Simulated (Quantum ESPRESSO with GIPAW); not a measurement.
# Al2O3: NMR parameters from first principles

Wanted: NMR shieldings for each site of Al2O3.

Method: DFT, PBEsol, plane-wave PAW (pslibrary 1.0.0 recipes), scalar-relativistic, GIPAW; a patched development version of the program, in Quantum ESPRESSO with GIPAW 8.0dev (patched build).

### 1. Starting point

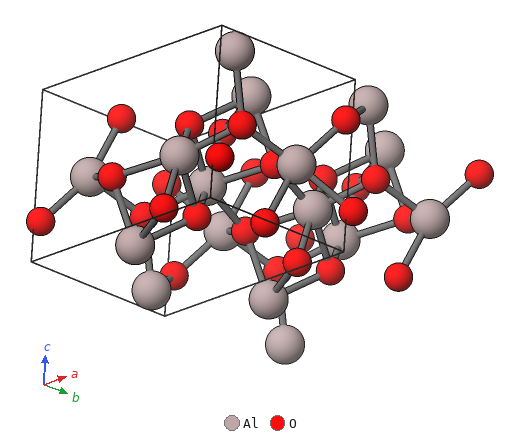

The cell as given, from a free direction (aluminium light grey, oxygen red). 1×2×1 cells are drawn. Bonds to atoms that aren't drawn are left out. Some periodic images of atoms are drawn too.

The cell is a computed entry of the Materials Project; it need not be the form that is stable at ambient conditions.

A relaxation of the atoms beforehand (Quantum ESPRESSO with GIPAW) moved none by more than 0.003 Å.

### 2. Ground state

The shielding is a linear response of the occupied states, which this run provides. It is converged far beyond what an energy needs, since the response uses the wavefunctions themselves. No empty states are asked for: the response is solved without them. The mesh has a spacing of 0.45 Å⁻¹ at most. The PAW files were made with ld1.x from the pslibrary 1.0.0 recipes, with GIPAW reconstruction switched on.

File scf.in:

```
&control
  calculation = 'scf'
  prefix = 'x'
  outdir = './tmp/'
  pseudo_dir = './'
/
&system
  ibrav = 0
  nat = 20
  ntyp = 2
  ecutwfc = 55
  ecutrho = 330
  nbnd = 48
/
&electrons
  conv_thr = 1.0d-10
  mixing_beta = 0.7
  electron_maxstep = 100
/
ATOMIC_SPECIES
  Al 26.982 Al.pbesol-n-kjpaw_psl.1.0.0-gipaw.UPF
  O 15.999 O.pbesol-n-kjpaw_psl.1.0.0-gipaw.UPF
CELL_PARAMETERS angstrom
  7.08994100 0.00000000 0.00000000
  0.00000000 4.84693300 0.00000000
  0.00000000 0.00000000 4.98540400
ATOMIC_POSITIONS crystal
  Al 0.10951121 0.75216327 0.03069614
  Al 0.89048879 0.75216327 0.46930386
  Al 0.39048879 0.74783673 0.53069614
  Al 0.60951121 0.74783673 0.96930386
  Al 0.89048879 0.24783673 0.96930386
  Al 0.10951121 0.24783673 0.53069614
  Al 0.60951121 0.25216327 0.46930386
  Al 0.39048879 0.25216327 0.03069614
  O 0.50000000 0.54904352 0.25000000
  O 0.00000000 0.95095648 0.75000000
  O 0.50000000 0.45095648 0.75000000
  O 0.00000000 0.04904352 0.25000000
  O 0.84625171 0.60721787 0.10214363
  O 0.15374829 0.60721787 0.39785637
  O 0.65374829 0.89278213 0.60214363
  O 0.34625171 0.89278213 0.89785637
  O 0.15374829 0.39278213 0.89785637
  O 0.84625171 0.39278213 0.60214363
  O 0.34625171 0.10721787 0.39785637
  O 0.65374829 0.10721787 0.10214363
K_POINTS automatic
  2 3 3 1 1 1
```

Launch:

```console
$ mpirun -np 4 pw.x -nk 4 -in scf.in > scf.out
```

What it wrote:

```text
using ibrav=0 with symmetry is DISCOURAGED, use correct ibrav instead

     bravais-lattice index     =            0
     lattice parameter (alat)  =      13.3980  a.u.
     unit-cell volume          =    1156.1298 (a.u.)^3
     number of atoms/cell      =           20
     number of atomic types    =            2
     number of electrons       =        96.00
     number of Kohn-Sham states=           48
     kinetic-energy cutoff     =      55.0000  Ry
     charge density cutoff     =     330.0000  Ry
     scf convergence threshold =      1.0E-10
     mixing beta               =       0.7000
     number of iterations used =            8  plain     mixing
     Exchange-correlation= SLA-PW-PSX-PSC
                           (   1   4  10   8   0   0   0)
[...]
Al                3.00    26.98200     Al( 1.00)
     O                 6.00    15.99900     O ( 1.00)

      8 Sym. Ops., with inversion, found ( 6 have fractional translation)
[...]
number of k points=     4
[...]
Dense  grid:   117039 G-vectors     FFT dimensions: (  80,  54,  60)

     Smooth grid:    63717 G-vectors     FFT dimensions: (  64,  48,  48)

     Check: negative core charge=   -0.000001

     Initial potential from superposition of free atoms

     starting charge      95.9825, renormalised to      96.0000
     Starting wfcs are   80 randomized atomic wfcs

     Self-consistent Calculation

     iteration #  1     ecut=    55.00 Ry     beta= 0.70
     Davidson diagonalization with overlap
     ethr =  1.00E-02,  avg # of iterations =  1.0

     total energy              =    -801.62919773 Ry
     estimated scf accuracy    <       4.77998924 Ry

     iteration #  2     ecut=    55.00 Ry     beta= 0.70
     Davidson diagonalization with overlap
     ethr =  4.98E-03,  avg # of iterations =  4.0

     total energy              =    -804.61352536 Ry
     estimated scf accuracy    <       0.97131646 Ry

     iteration #  3     ecut=    55.00 Ry     beta= 0.70
     Davidson diagonalization with overlap
     ethr =  1.01E-03,  avg # of iterations =  4.2

     total energy              =    -804.42037905 Ry
     estimated scf accuracy    <       0.59541518 Ry

[...]
total energy              =    -804.73838602 Ry
[...]
iteration # 40     ecut=    55.00 Ry     beta= 0.70
     Davidson diagonalization with overlap
     ethr =  6.48E-13,  avg # of iterations = 10.2

     total energy              =    -804.73838602 Ry
     estimated scf accuracy    <          3.1E-10 Ry

     iteration # 41     ecut=    55.00 Ry     beta= 0.70
     Davidson diagonalization with overlap
     ethr =  3.19E-13,  avg # of iterations =  4.0

     End of self-consistent calculation
     [one-electron energies left out]

!    total energy              =    -804.73838602 Ry
     total all-electron energy =     -5680.507782 Ry
     estimated scf accuracy    <          3.1E-12 Ry

     The total energy is the sum of the following terms:
     one-electron contribution =     -64.88646304 Ry
     hartree contribution      =     105.96008427 Ry
     xc contribution           =    -111.62324087 Ry
     ewald contribution        =    -354.68916661 Ry
     one-center paw contrib.   =    -379.49959977 Ry

     convergence has been achieved in  41 iterations
[...]
JOB DONE.
```

Elapsed: 92 s, on 4 MPI ranks of Arm Neoverse V2, shared host; peak memory 1 GiB; 6.1 min of CPU time.

It converged in 41 cycles to an estimated accuracy of 3e-12 Ry, on 4 irreducible k-points.

### 3. Shieldings

A uniform field breaks periodicity, so gipaw.x applies it as a wave of small q and takes the limit. It solves for the first-order states, builds the induced current and gets the field at each nucleus by Biot–Savart; the PAW spheres add what the smooth waves miss near the nuclei. pawproj makes the reconstruction use the PAW data sets' own projectors.

File nmr.in:

```
&inputgipaw
  job = 'nmr'
  prefix = 'x'
  tmp_dir = './tmp/'
  restart_mode = 'from_scratch'
  verbosity = 'low'
  q_gipaw = 0.01
  spline_ps = .true.
  conv_threshold = 1.0d-11
  use_nmr_macroscopic_shape = .false.
  pawproj(1) = .true.
  pawproj(2) = .true.
/
```

Launch:

```console
$ mpirun -np 4 gipaw.x -in nmr.in > nmr.out
```

What it wrote:

```text
[banner, memory and clock lines left out]
[a note of our patched build left out]

     Parallelizing q-star over 1 images

     IMPORTANT: XC functional enforced from input :
     Exchange-correlation= PBESOL
                           (   1   4  10   8   0   0   0)
     Any further DFT definition will be discarded
     Please, verify this is what you really want

     Check: negative core charge=   -0.000001
[...]
alpha_pv=     37.5219 eV

     spline_ps is .false., expect some extrapolation errors

     q-space interpolation up to    66.00 Rydberg

     GIPAW job: nmr
     NMR macroscopic correction: no
[...]
Computing the magnetic susceptibility     isolve=0    ethr=  0.1000E-10
     Starting from scratch
     k-point #    1 of     4      pool #  1    cpu time:       1.2
[...]
End of magnetic susceptibility calculation

     f-sum rule (1st term):
           -90.1295          0.0000          0.0000
             0.0000        -90.1619          0.0000
             0.0000          0.0000        -90.1560

     f-sum rule (2nd term):
            -1.9957          0.0000          0.0000
             0.0000         -1.9832          0.0000
             0.0000          0.0000         -1.9843

     f-sum rule (should be   -92.1809):
           -92.1252          0.0000          0.0000
             0.0000        -92.1451          0.0000
             0.0000          0.0000        -92.1403

[... susceptibilities left out ...]
     Contributions to the NMR chemical shifts: -------------------------------

     Macroscopic shape contribution in ppm:                    0.00
             0.0000          0.0000          0.0000
             0.0000          0.0000          0.0000
             0.0000          0.0000          0.0000

     Core contribution in ppm:

     Atom  1  Al  pos: (  0.109511  0.514205  0.021584)  core sigma:         765.91
     Atom  2  Al  pos: (  0.890489  0.514205  0.329998)  core sigma:         765.91
     Atom  3  Al  pos: (  0.390489  0.511247  0.373167)  core sigma:         765.91
     Atom  4  Al  pos: (  0.609511  0.511247  0.681581)  core sigma:         765.91
     Atom  5  Al  pos: (  0.890489  0.169430  0.681581)  core sigma:         765.91
     Atom  6  Al  pos: (  0.109511  0.169430  0.373167)  core sigma:         765.91
     Atom  7  Al  pos: (  0.609511  0.172388  0.329998)  core sigma:         765.91
     Atom  8  Al  pos: (  0.390489  0.172388  0.021584)  core sigma:         765.91
     Atom  9  O   pos: (  0.500000  0.375345  0.175791)  core sigma:         270.50
     Atom 10  O   pos: (  0.000000  0.650107  0.527374)  core sigma:         270.50
     Atom 11  O   pos: (  0.500000  0.308290  0.527374)  core sigma:         270.50
     Atom 12  O   pos: (  0.000000  0.033528  0.175791)  core sigma:         270.50
     Atom 13  O   pos: (  0.846252  0.415115  0.071824)  core sigma:         270.50
     Atom 14  O   pos: (  0.153748  0.415115  0.279759)  core sigma:         270.50
     Atom 15  O   pos: (  0.653748  0.610337  0.423407)  core sigma:         270.50
     Atom 16  O   pos: (  0.346252  0.610337  0.631342)  core sigma:         270.50
     Atom 17  O   pos: (  0.153748  0.268520  0.631342)  core sigma:         270.50
     Atom 18  O   pos: (  0.846252  0.268520  0.423407)  core sigma:         270.50
     Atom 19  O   pos: (  0.346252  0.073298  0.279759)  core sigma:         270.50
     Atom 20  O   pos: (  0.653748  0.073298  0.071824)  core sigma:         270.50

     Bare contribution in ppm:

     Atom  1  Al  pos: (  0.109511  0.514205  0.021584)  bare sigma:         -19.96
[...]
Atom  2  Al  pos: (  0.890489  0.514205  0.329998)  bare sigma:         -19.96
[...]
Atom  3  Al  pos: (  0.390489  0.511247  0.373167)  bare sigma:         -19.96
[...]
Atom  4  Al  pos: (  0.609511  0.511247  0.681581)  bare sigma:         -19.96
[...]
Atom  5  Al  pos: (  0.890489  0.169430  0.681581)  bare sigma:         -19.96
[...]
Atom  6  Al  pos: (  0.109511  0.169430  0.373167)  bare sigma:         -19.96
[...]
Atom  7  Al  pos: (  0.609511  0.172388  0.329998)  bare sigma:         -19.96
[...]
Atom  8  Al  pos: (  0.390489  0.172388  0.021584)  bare sigma:         -19.96
[...]
Atom  9  O   pos: (  0.500000  0.375345  0.175791)  bare sigma:          34.12
[...]
Atom 10  O   pos: (  0.000000  0.650107  0.527374)  bare sigma:          34.12
[...]
Atom 11  O   pos: (  0.500000  0.308290  0.527374)  bare sigma:          34.12
[...]
Atom 12  O   pos: (  0.000000  0.033528  0.175791)  bare sigma:          34.12
[...]
Atom 13  O   pos: (  0.846252  0.415115  0.071824)  bare sigma:          36.38
[...]
Atom 14  O   pos: (  0.153748  0.415115  0.279759)  bare sigma:          36.38
[...]
Atom 15  O   pos: (  0.653748  0.610337  0.423407)  bare sigma:          36.38
[...]
Atom 16  O   pos: (  0.346252  0.610337  0.631342)  bare sigma:          36.38
[...]
Atom 11  O   pos: (  0.500000  0.308290  0.527374)  para_oo sigma:          -0.93
[...]
Atom 12  O   pos: (  0.000000  0.033528  0.175791)  para_oo sigma:          -0.93
[...]
Atom 13  O   pos: (  0.846252  0.415115  0.071824)  para_oo sigma:          -0.83
[...]
Atom 14  O   pos: (  0.153748  0.415115  0.279759)  para_oo sigma:          -0.83
[...]
Atom 15  O   pos: (  0.653748  0.610337  0.423407)  para_oo sigma:          -0.83
[...]
Atom 16  O   pos: (  0.346252  0.610337  0.631342)  para_oo sigma:          -0.83
[...]
Atom 17  O   pos: (  0.153748  0.268520  0.631342)  para_oo sigma:          -0.83
[...]
Atom 18  O   pos: (  0.846252  0.268520  0.423407)  para_oo sigma:          -0.83
[...]
Atom 19  O   pos: (  0.346252  0.073298  0.279759)  para_oo sigma:          -0.83
[...]
Atom 20  O   pos: (  0.653748  0.073298  0.071824)  para_oo sigma:          -0.83
[...]
Paramagnetic US L_R Q_R contribution in ppm:

     Atom  1  Al  pos: (  0.109511  0.514205  0.021584)  para_lq sigma:          -0.05
[...]
Atom  2  Al  pos: (  0.890489  0.514205  0.329998)  para_lq sigma:          -0.05
[...]
Atom  3  Al  pos: (  0.390489  0.511247  0.373167)  para_lq sigma:          -0.05
[...]
Atom  4  Al  pos: (  0.609511  0.511247  0.681581)  para_lq sigma:          -0.05
[...]
Atom  5  Al  pos: (  0.890489  0.169430  0.681581)  para_lq sigma:          -0.05
[...]
Atom  6  Al  pos: (  0.109511  0.169430  0.373167)  para_lq sigma:          -0.05
[...]
Atom  7  Al  pos: (  0.609511  0.172388  0.329998)  para_lq sigma:          -0.05
[...]
Atom  8  Al  pos: (  0.390489  0.172388  0.021584)  para_lq sigma:          -0.05
[...]
Atom  9  O   pos: (  0.500000  0.375345  0.175791)  para_lq sigma:        -205.17
[...]
Atom 10  O   pos: (  0.000000  0.650107  0.527374)  para_lq sigma:        -205.17
[...]
Atom 11  O   pos: (  0.500000  0.308290  0.527374)  para_lq sigma:        -205.17
[...]
Atom 12  O   pos: (  0.000000  0.033528  0.175791)  para_lq sigma:        -205.17
[...]
Atom 13  O   pos: (  0.846252  0.415115  0.071824)  para_lq sigma:        -206.96
[...]
Atom 14  O   pos: (  0.153748  0.415115  0.279759)  para_lq sigma:        -206.96
[...]
Atom 15  O   pos: (  0.653748  0.610337  0.423407)  para_lq sigma:        -206.96
[...]
Atom 16  O   pos: (  0.346252  0.610337  0.631342)  para_lq sigma:        -206.96
[...]
Atom 17  O   pos: (  0.153748  0.268520  0.631342)  para_lq sigma:        -206.96
[...]
Atom 18  O   pos: (  0.846252  0.268520  0.423407)  para_lq sigma:        -206.96
[...]
Atom 19  O   pos: (  0.346252  0.073298  0.279759)  para_lq sigma:        -206.96
[...]
Atom 20  O   pos: (  0.653748  0.073298  0.071824)  para_lq sigma:        -206.96
[...]
Total NMR chemical shifts in ppm: ---------------------------------------
     (adopting the Simpson convention for anisotropy and asymmetry)-----------

     Atom  1  Al  pos: (  0.109511  0.514205  0.021584)  Total sigma:         531.80
           527.3761          2.6114         -0.6810
             0.5577        535.2607         -2.3709
             3.0829          1.1561        532.7500

     Al      1    anisotropy:     -7.51    eta:    0.5266
[...]
Atom  2  Al  pos: (  0.890489  0.514205  0.329998)  Total sigma:         531.80
[... its tensor is left out ...]
     Atom  3  Al  pos: (  0.390489  0.511247  0.373167)  Total sigma:         531.80
[... its tensor is left out ...]
     Atom  4  Al  pos: (  0.609511  0.511247  0.681581)  Total sigma:         531.80
[... its tensor is left out ...]
     Atom  5  Al  pos: (  0.890489  0.169430  0.681581)  Total sigma:         531.80
[... its tensor is left out ...]
     Atom  6  Al  pos: (  0.109511  0.169430  0.373167)  Total sigma:         531.80
[... its tensor is left out ...]
     Atom  7  Al  pos: (  0.609511  0.172388  0.329998)  Total sigma:         531.80
[... its tensor is left out ...]
     Atom  8  Al  pos: (  0.390489  0.172388  0.021584)  Total sigma:         531.80
[... its tensor is left out ...]
     Atom  9  O   pos: (  0.500000  0.375345  0.175791)  Total sigma:         130.63
           141.1858         -0.0000          7.8927
            -0.0000        116.9701          0.0000
             9.8426          0.0000        133.7391

     O       9    anisotropy:     24.67    eta:    0.6611
[...]
Atom 10  O   pos: (  0.000000  0.650107  0.527374)  Total sigma:         130.63
[... its tensor is left out ...]
     Atom 11  O   pos: (  0.500000  0.308290  0.527374)  Total sigma:         130.63
[... its tensor is left out ...]
     Atom 12  O   pos: (  0.000000  0.033528  0.175791)  Total sigma:         130.63
[... its tensor is left out ...]
     Atom 13  O   pos: (  0.846252  0.415115  0.071824)  Total sigma:         138.51
           139.8174          7.8037        -12.0196
             8.7409        133.3452          1.2955
           -10.7335          1.1368        142.3782

     O      13    anisotropy:     22.78    eta:    0.9119
[...]
Atom 14  O   pos: (  0.153748  0.415115  0.279759)  Total sigma:         138.51
[... its tensor is left out ...]
     Atom 15  O   pos: (  0.653748  0.610337  0.423407)  Total sigma:         138.51
[... its tensor is left out ...]
     Atom 16  O   pos: (  0.346252  0.610337  0.631342)  Total sigma:         138.51
[... its tensor is left out ...]
     Atom 17  O   pos: (  0.153748  0.268520  0.631342)  Total sigma:         138.51
[... its tensor is left out ...]
     Atom 18  O   pos: (  0.846252  0.268520  0.423407)  Total sigma:         138.51
[... its tensor is left out ...]
     Atom 19  O   pos: (  0.346252  0.073298  0.279759)  Total sigma:         138.51
[... its tensor is left out ...]
     Atom 20  O   pos: (  0.653748  0.073298  0.071824)  Total sigma:         138.51
[... its tensor is left out ...]
```

It took 5.1 min on 4 MPI ranks; peak memory 0.6 GiB; 20 min of CPU time.

The f-sum rule is met to 0.056 of 92.2 (0.06 %). Converged shieldings require that this miss be small, but a small miss does not prove them.

From the symmetric part of each tensor, with principal values σ11 ≤ σ22 ≤ σ33: σ_iso is their mean, the span is σ33 − σ11 and the skew 3(σ_iso − σ22)/span. (gipaw.x prints an anisotropy in another convention.)

| site | atom no. | atoms in cell | σ_iso (ppm) | span (ppm) | skew |
| --- | --- | --- | --- | --- | --- |
| Al | 1 | 8 | 531.8 | 8.8 | -0.40 |
| O(1) | 9 | 4 | 130.6 | 30.1 | 0.28 |
| O(2) | 13 | 8 | 138.5 | 29.7 | 0.07 |

The macroscopic shape term is switched off. For a spherical sample the valence susceptibility of this run would add about 10 ppm to every site, a rough estimate, since the susceptibility converges slowly and lacks part of the PAW terms. Differences within the crystal don't depend on it, but shieldings of different compounds can't be compared to better than a few ppm without it.

In this run the largest span is that of O(1) (site symmetry 2), with principal values 117.0, 127.8 and 147.1 ppm.

How the isotropic values are made up (ppm). The core part is that of the free atom's core; bare is the current of the smooth valence states; the last two are what the PAW spheres add to the diamagnetic and the paramagnetic current:

| site | core | bare | reconstruction, dia | reconstruction, para |
| --- | --- | --- | --- | --- |
| Al | 765.9 | -20.0 | 2.1 | -216.3 |
| O(1) | 270.5 | 34.1 | 18.1 | -192.1 |
| O(2) | 270.5 | 36.4 | 18.0 | -186.3 |

27Al and 17O also have a quadrupolar coupling here. It is not given: on PAW files the efg job of this gipaw.x leaves out the augmentation charge of neighbouring atoms and can miss by tens of per cent.

### 4. NMR parameters by site

Covalently bonded atoms count as neighbours within 1.18 times the sum of their radii. Otherwise a cation's neighbours lie within 1.2 times its shortest bond (1.3 for large cations, each anion's radius taken off where they differ), and an anion's are the cations that count it.

| site | atom no. | atoms in cell | surroundings | bonds (Å) | σ_iso (ppm) |
| --- | --- | --- | --- | --- | --- |
| Al | 1 | 8 | AlO6 | 1.87 to 2.03 | 531.8 |
| O(1) | 9 | 4 | bound to Al4 | 1.87 to 1.97 | 130.6 |
| O(2) | 13 | 8 | bound to Al4 | 1.89 to 2.03 | 138.5 |

The 2 O sites spread over 7.9 ppm in shielding, from O(1) (least shielded) to O(2).

### 5. Cost against result

Each row names what was changed: another functional shows how far the paramagnetic term hangs on the exchange-correlation form.

Changes of σ_iso (ppm) against the run above (PBEsol, cutoffs 55 and 330 Ry, mesh 2×3×3, 27 min). Times are CPU times of pw.x and gipaw.x together, on 4 MPI ranks of Arm Neoverse V2, shared host; on a shared host they are rough.

| run | CPU time | f-sum miss | Al | O(1) | O(2) |
| --- | --- | --- | --- | --- | --- |
| PBE | 25 min | 0.052 | +2.8 | +7.7 | +7.6 |

### 6. What came out

* 27Al shielding without shape term: 531.8 ppm
* 17O shielding without shape term: 130.6, 138.5 ppm

**Reading.** 27Al has one site (AlO6), with isotropic shielding 531.8 ppm (shape term left out). A shift needs a reference, δ = σ_ref − σ, fixed on measured compounds; for 27Al of this kind at this level too few were at hand, or they scattered too widely about a line, so none is given. A finer mesh and a higher cutoff were not carried through on these files. The largest change with the functional is 7.7 ppm in absolute shielding; part of that drops out once each functional has its own reference line. This build of gipaw.x prints that it is not audited and that its numbers are no references by themselves. It also reports spline_ps as false although the input sets it; why was not traced.

[Banner, clock, file and message-heading lines were taken out of the pw.x and gipaw.x logs.]

[Logs are printed without paths, hosts, clocks, repeated set-up lines and the standing remarks that a program may print on its own settings, such as how far it seeks lower states.]

[Hosts, paths, dates, database ids (printed as entryN), source tags and the programs' standing remarks are cut or masked in the printed files.]

[Where no reference line passes its bar on scatter, no shift is given, so a measured shift of this compound may stand uncompared.]
